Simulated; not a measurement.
# Heat capacity of KF from its phonons

KF, cubic, space group Pm3̄m (No. 221), with a = 3.176 Å. The phonons behind the curve were computed with PBEsol by linear response on a 4 × 4 × 4 mesh of wavevectors (a plane-wave cutoff of 420 eV and 8 × 8 × 8 k-points), at the computed lattice constants.

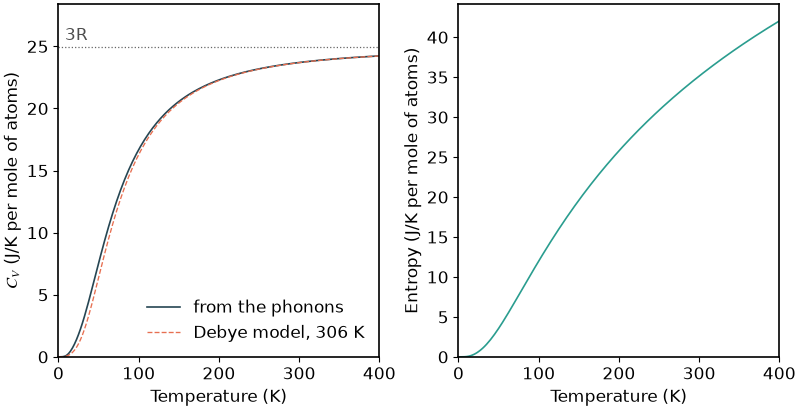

At 300 K the heat capacity is 23.7 J/K per mole of atoms, 95 % of the classical 3R = 24.9. It passes half of the classical value at 72 K. The highest phonon frequency is 311 cm⁻¹, which corresponds to 448 K: far below that temperature the stiffest modes are hardly excited. The dashed line is a Debye model with 306 K, taken from the second moment of the spectrum. It departs most near 45 K, where it is 1.2 J/K lower than the sum over the computed modes. The vibrational entropy at 300 K is 35.1 J/K per mole of atoms. All of this is harmonic, at constant volume.

This is not the usual form of KF, which has the space group Fm3̄m.

Cost of the run (DFPT phonons and Raman tensors, PBEsol, KF, 2 atoms, k-mesh 8×8×8, cutoff 420 eV, q-mesh 4×4×4): 2.3 min of wall time on 4 threads of Arm Neoverse V2, overloaded host.
